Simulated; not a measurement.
**Monolayer Mg2Al2Se5: surface electronic structure**

How far below the vacuum do the levels of monolayer Mg2Al2Se5 lie, and where along the normal do they sit?

Main program and level: unnamed code; DFT, LDA, plane-wave PAW, default files, scalar-relativistic.

## (1) The structure

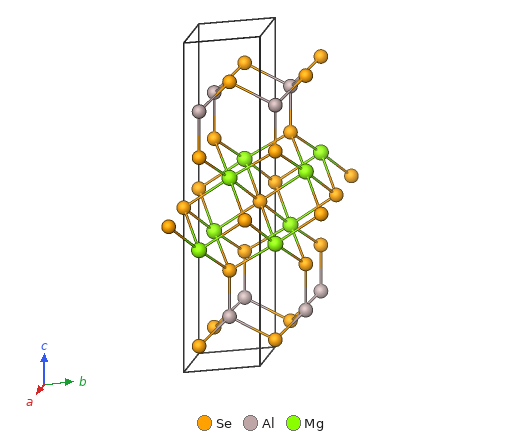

Start, viewed slightly off an axis; selenium orange, aluminium light grey, magnesium green. 2×2×1 cells are drawn. Some periodic images of atoms are drawn too.

## (2) The crystal that the slab is cut from

The crystal itself, as given and without relaxation, is the reference for what the surface changes.

Contents of input.yaml:

```yaml
crystal:
  lattice:
    - [3.8872864197, 0.0, 0.0]
    - [-1.9436432098, 3.3664887912, 0.0]
    - [0.0, 0.0, 16.33597408]
  atoms:
    - { symbol: Se, position: [0.0, 0.0, 0.5] }
    - { symbol: Se, position: [0.3333333333, 0.6666666667, 0.31594349] }
    - { symbol: Se, position: [0.6666666667, 0.3333333333, 0.68405651] }
    - { symbol: Se, position: [0.3333333333, 0.6666666667, 0.88825057] }
    - { symbol: Se, position: [0.6666666667, 0.3333333333, 0.11174943] }
    - { symbol: Al, position: [0.6666666667, 0.3333333333, 0.824027] }
    - { symbol: Al, position: [0.3333333333, 0.6666666667, 0.175973] }
    - { symbol: Mg, position: [0.6666666667, 0.3333333333, 0.40316883] }
    - { symbol: Mg, position: [0.3333333333, 0.6666666667, 0.59683117] }
kpoints:
  mp_grid: { grid: [12, 12, 2] }
scf:
  occupations: { method: fermi_dirac, width: 0.02 }
  n_extra_bands: 12
hamiltonian:
  xc: lda
  pseudopotentials: { kind: paw }
output:
  forces: true
  stress: true
  efg: { contact_densities: true }
  dos:
    projected: true
    de: 0.05
    e_range: [-30, 12]
    nscf_kmesh: { grid: [12, 12, 4] }
```

The run is started by

```
$ dft run input.yaml --threads 2 --pin off --max-ram 6144MiB --backend cpu --events-out ev --progress --plain --runs-dir out
```

Numbers of over 12 decimals in the logs are rounded to 6 here.

The program printed:

```text
scf.n_extra_bands = 12 over 53 filled bands (N_el = 106.0): the run solves 65 bands
Engine: dft, aarch64-unknown-linux-gnu
Pseudopotentials: kind: paw
Pseudopotential: Se, paw, valence charge 16, recommended cutoff 420 eV (normal), Se.paw
Pseudopotential: Al, paw, valence charge 3, recommended cutoff 420 eV (normal), Al.paw
Pseudopotential: Mg, paw, valence charge 10, recommended cutoff 420 eV (normal), Mg.paw
Functional definition: SPW92
  exchange = slater_x
  correlation = pw_c
Crystal: 9 atoms, lattice volume = 213.781 Å³
Basis set: ecut = 420 eV, 4219 PW (Γ)
Bands: 65, of which v1, the nominal top of the filled ones, is band 53 counted from 1 (52 counted from 0)
Symmetry: 12 space group operations
Space group: P-3m1 (ITA 164), of the structure as read, at distance tolerance 6.0e-5 Å
k-points: 38 of 288
Non-local potential: Se, projectors of the file, l = 0: 2, l = 1: 2, l = 2: 3, l = 3: 1
Non-local potential: Al, projectors of the file, l = 0: 2, l = 1: 2, l = 2: 1
Non-local potential: Mg, projectors of the file, l = 0: 3, l = 1: 2, l = 2: 1
PAW form: soft (Blöchl's): semilocal exchange-correlation on the pseudo side does not see the compensation charge
PAW frozen core: Se, regenerated for the run's functional, and the local potential with it (the file was generated under x = pbe(κ = 0.804, μ = 0.219515), c = pbe(β = 0.066725))
PAW frozen core: Al, regenerated for the run's functional, and the local potential with it (the file was generated under x = pbe(κ = 0.804, μ = 0.219515), c = pbe(β = 0.066725))
PAW frozen core: Mg, regenerated for the run's functional, and the local potential with it (the file was generated under x = pbe(κ = 0.804, μ = 0.219515), c = pbe(β = 0.066725))
PAW one-centre angular grid: Se, 590 points (default); XC on 64 Gauss nodes
PAW one-centre angular grid: Al, 110 points (default); XC on 64 Gauss nodes
PAW one-centre angular grid: Mg, 110 points (default); XC on 64 Gauss nodes
Initial density: superposition of atomic densities (neutral atoms: chi_scale 0, normalization atom), corrected by the library's trained network
Initial wavefunctions: pseudopotential atomic-orbital guess
Functional: x = slater, c = lda
SCF iter   1: F=—  HF=-31754.454171 eV  |F-HF|=—  |Δ(HF+E_count)|=         —  Δρ=4.86e-3  dr2=8.43e-2  ethr=1.77e-3  ⟨swp⟩=6.8  Hψ=9502  notcnv=0  defer=11
preconditioner: auto → Resta (q_TF=auto, 2.427 Å⁻¹)  ε∞=3.7  [insulator: Δε(μ)=1.204 eV  Ē_g=9.840 eV  σ=0.020 eV  W_gap=1.00  n_scr=66 (ndim 8)  ℏωp=16.1 eV  f_vac=0.072  D(μ)=0.00/eV (n_scr^D=0)  ε∞_Penn≈3.7]
SCF iter   2: F=—  HF=-31754.436441 eV  |F-HF|=—  |Δ(HF+E_count)|=   1.77e-2  Δρ=2.42e-3  dr2=7.68e-3  ethr=7.96e-5  ⟨swp⟩=2.3  Hψ=4090  notcnv=0  defer=233
SCF iter   3: F=—  HF=-31754.434652 eV  |F-HF|=—  |Δ(HF+E_count)|=   1.79e-3  Δρ=9.85e-4  dr2=2.01e-3  ethr=7.24e-6  ⟨swp⟩=2.0  Hψ=3693  notcnv=0  defer=233
SCF iter   4: F=—  HF=-31754.434311 eV  |F-HF|=—  |Δ(HF+E_count)|=   3.41e-4  Δρ=2.07e-4  dr2=1.54e-4  ethr=1.90e-6  ⟨swp⟩=2.1  Hψ=2719  notcnv=0  defer=233
SCF iter   5: F=—  HF=-31754.434286 eV  |F-HF|=—  |Δ(HF+E_count)|=   2.52e-5  Δρ=5.68e-5  dr2=1.02e-5  ethr=1.45e-7  ⟨swp⟩=2.0  Hψ=4174  notcnv=0  defer=233
SCF iter   6: F=—  HF=-31754.434310 eV  |F-HF|=—  |Δ(HF+E_count)|=   2.44e-5  Δρ=2.27e-5  dr2=1.88e-6  ethr=9.59e-9  ⟨swp⟩=2.0  Hψ=4184  notcnv=0  defer=233
SCF iter   7: F=—  HF=-31754.434310 eV  |F-HF|=—  |Δ(HF+E_count)|=   4.93e-7  Δρ=6.38e-6  dr2=1.62e-7  ethr=1.78e-9  ⟨swp⟩=2.0  Hψ=4136  notcnv=0  defer=233
SCF iter   8: F=-31754.434310 eV  HF=-31754.434310 eV  |F-HF|=3.67e-9  |Δ(HF+E_count)|=   1.26e-7  Δρ=1.55e-6  dr2=7.73e-9  ethr=9.43e-11  ⟨swp⟩=10.2  Hψ=10604  notcnv=0
SCF 1 converged in 8 iterations: F = -31754.434310 eV  dr2 = 7.73e-9
  greatest PAW one-centre occupation: 1.000 electrons in one spin orbital (limit 2), on the Mg atom at site 8 (counted from 0), in its partial waves of l = 0
NSCF: frozen V_eff on 69 k-points
SCF converged after 8 iterations
Free energy (F): -31754.434310 eV
Harris-Foulkes:  -31754.434310 eV  (|F-HF|=3.67e-9)
Internal energy: -31754.434310 eV  (E = F + TS)
E sigma→0 (E₀):  -31754.434310 eV
Fermi energy:    6.601855 eV
--- Per-component energies (eV) ---
  E_band       = -2719.777013
  E_kinetic    = 799.880103
  E_local      = -19876.479900  (includes V_loc(G=0)·N_el)
  E_nonlocal   = -2735.960555
  E_hartree    = 9358.595063
  E_xc         = -657.388677
  E_vxc        = -630.161693  (∫ρ·V_xc dr)
  E_paw        = -10561.811428  (= ΣΔE_a)
  E_vpaw       = 1005.756975  (= ΣTr[D̂ρ^β])
  E_aug_tail   = -0.003013  (compensation charges beyond the density's cutoff)
  E_ewald      = -8092.765106
  E_core_change = 11.499203  (= ΣΔE_core)
  E_smearing   = -0.000000  (= −TS)
  E_closure    = -0.000000  (closes the sum)
  Σ components = -31754.434310   (vs F -31754.434310, Δ=0.00e0)
--- Forces (eV/Å), atoms counted from 1 ---
  atom   1  Se     0.00000000     0.00000000     0.00000000
  atom   2  Se    -0.00000000    -0.00000000     0.20953202
  atom   3  Se     0.00000000     0.00000000    -0.20953202
  atom   4  Se     0.00000000    -0.00000000    -0.00288327
  atom   5  Se     0.00000000     0.00000000     0.00288327
  atom   6  Al     0.00000000     0.00000000    -0.01149482
  atom   7  Al    -0.00000000    -0.00000000     0.01149482
  atom   8  Mg     0.00000000     0.00000000    -0.11171265
  atom   9  Mg    -0.00000000    -0.00000000     0.11171265
  max |Σ_I F_I| component: 1.39e-17 eV/Å
--- Stress (GPa, compression-positive) ---
       -2.241034      -0.000000       0.000000
       -0.000000      -2.241034       0.000000
        0.000000       0.000000      -1.763882
  P = ⅓ Tr σ = -2.0820 GPa (-20.820 kbar)
--- PAW observables at the nuclei: V_zz in 10²¹ V/m², potentials from the cell's mean, atoms counted from 1 ---
  atom   1  Se V_zz =    -0.248487   η = 0.0000   by run symmetry: allowed
            electrostatic potential = -4708.984137 V   contact ρ = 261616.486512 e/Å³
  atom   2  Se V_zz =   +19.701501   η = 0.0000   by run symmetry: allowed
            electrostatic potential = -4708.902217 V   contact ρ = 261615.554317 e/Å³
  atom   3  Se V_zz =   +19.701501   η = 0.0000   by run symmetry: allowed
            electrostatic potential = -4708.902217 V   contact ρ = 261615.554317 e/Å³
  atom   4  Se V_zz =   -15.711503   η = 0.0000   by run symmetry: allowed
            electrostatic potential = -4707.496515 V   contact ρ = 261622.982714 e/Å³
  atom   5  Se V_zz =   -15.711503   η = 0.0000   by run symmetry: allowed
            electrostatic potential = -4707.496515 V   contact ρ = 261622.982714 e/Å³
  atom   6  Al V_zz =    -2.301012   η = 0.0000   by run symmetry: allowed
            electrostatic potential = -1226.052353 V   contact ρ = 9984.588245 e/Å³
  atom   7  Al V_zz =    -2.301012   η = 0.0000   by run symmetry: allowed
            electrostatic potential = -1226.052353 V   contact ρ = 9984.588245 e/Å³
  atom   8  Mg V_zz =    -0.011910   η = 0.0000   by run symmetry: allowed
            electrostatic potential = -1099.955894 V   contact ρ = 7714.292426 e/Å³
  atom   9  Mg V_zz =    -0.011910   η = 0.0000   by run symmetry: allowed
            electrostatic potential = -1099.955894 V   contact ρ = 7714.292426 e/Å³
--- Band table (eV; the first three rows and the last of 38) ---
  k-point 0: bands = [... 49 lower, 5.8595, 5.8595, 6.0621, 6.0621, 7.0956, 7.6028, 9.2292, 10.0712, ... 8 higher]
  k-point 1: bands = [... 49 lower, 5.8606, 5.8606, 6.0614, 6.0614, 7.3545, 7.4987, 9.2285, 10.1983, ... 8 higher]
  k-point 2: bands = [... 49 lower, 5.5753, 5.7336, 5.8079, 6.0478, 7.5862, 8.0096, 9.5876, 10.0520, ... 8 higher]
  k-point 37: bands = [... 49 lower, 3.6553, 4.3197, 4.3197, 5.1105, 9.2325, 9.2325, 9.2745, 9.3863, ... 8 higher]
```

The job ended after 39 s (2 threads of Arm Neoverse V1, shared host; peak memory 0.74 GiB; 77 s of CPU time).

In the SCF lines HF is the Harris–Foulkes energy and dr2 the Hartree energy of the density residual, in eV; the loop may stop once dr2 is under the threshold and the program's other checks hold. Hψ counts applications of the Hamiltonian.

Numbers from this step:

| Item | Value |
| --- | --- |
| free energy | -31754.4343 eV |
| Fermi energy | 6.602 eV |
| symmetry operations | 12 |
| pressure | -2.082 GPa |
| gap on the k-mesh | 1.033 eV |
| zero of energy | valence-band maximum |
| share of occupied states in no projected shell | 0.0123 of the occupied states in the window |

Maxima picked by a test of local sharpness, so broad peaks and shoulders can be missing; peaks within 0.45 eV of a curve's cut are left out. Valence peaks, by row:

```
photon energy (eV)  binding energy (eV)  height (% of the maximum within 13 eV)  main shell  its share (%)
              21.2                6.053                                   29.69       Se 4p          95.84
              21.2                3.403                                   90.99       Se 4p          98.92
              21.2                2.403                                     100       Se 4p          99.47
              21.2               0.9534                                   97.66       Se 4p          99.81
              40.8                 13.2                                   29.65       Se 4s          70.46
              40.8                   12                                   38.53       Se 4s           80.2
              40.8                6.053                                   43.32       Se 4p          59.89
              40.8                3.403                                   98.22       Se 4p          83.53
              40.8                2.453                                     100       Se 4p          90.55
              40.8               0.9534                                      92       Se 4p          96.58
              1487                13.15                                   68.49       Se 4s          96.41
              1487                11.95                                     100       Se 4s           97.4
              1487                6.053                                   37.28       Se 4p          72.35
              1487                3.403                                   93.24       Se 4p          91.49
              1487                2.453                                   98.72       Se 4p          95.38
              1487               0.9534                                      94       Se 4p          98.29
              5950                13.15                                   68.05       Se 4s          98.51
              5950                11.95                                     100       Se 4s          98.89
              5950                6.003                                   18.73       Se 4p           64.6
              5950                3.403                                   44.56       Se 4p          86.17
              5950                2.453                                   45.99       Se 4p          92.13
              5950               0.9534                                   42.87       Se 4p          96.98
```

Recipe: projected DOS times atomic cross section and asymmetry factor (unpolarised light, 54.7° from the beam), occupied states only, Fermi edge at 20 K, a Lorentzian width of 0.1 eV growing by 0.03 eV per eV of binding energy, and a resolution of 0.45 eV. Curves are cut 10 eV under the photon energy, above any shell that the free atom's threshold puts out of reach, or at the lower edge of the window: 11 eV at 21.2 eV, 15.5 eV at 40.8 eV, 15.5 eV at 1486.7 eV and 15.5 eV at 5950 eV. Matrix elements of the solid and inelastic losses aren't modelled, nor non-dipole terms, which matter above 3 keV.

How the area divides among the shells (%):

| shell | 21.2 eV | 40.8 eV | 1486.7 eV | 5950 eV |
| --- | --- | --- | --- | --- |
| Se 4s | 0.0 | 13.3 | 34.7 | 54.5 |
| Se 4p | 99.0 | 72.1 | 61.9 | 43.2 |
| Al 3s | 0.4 | 5.4 | 2.2 | 1.6 |
| Al 3p | 0.3 | 6.7 | 0.5 | 0.1 |
| Mg 3s | 0.2 | 2.0 | 0.8 | 0.5 |

[end of part 1 of 3]

[Logs are printed without paths, hosts, clocks, repeated set-up lines and the standing remarks that a program may print on its own settings, such as how far it seeks lower states.]

[Hosts, paths, dates, database ids (printed as entryN), source tags and the programs' standing remarks are cut or masked in the printed files.]

[Maps of the electrostatic potential energy from the program leave out the sawtooth potential of an applied field or a dipole correction, so their vacuum need not be flat; work functions include it.]
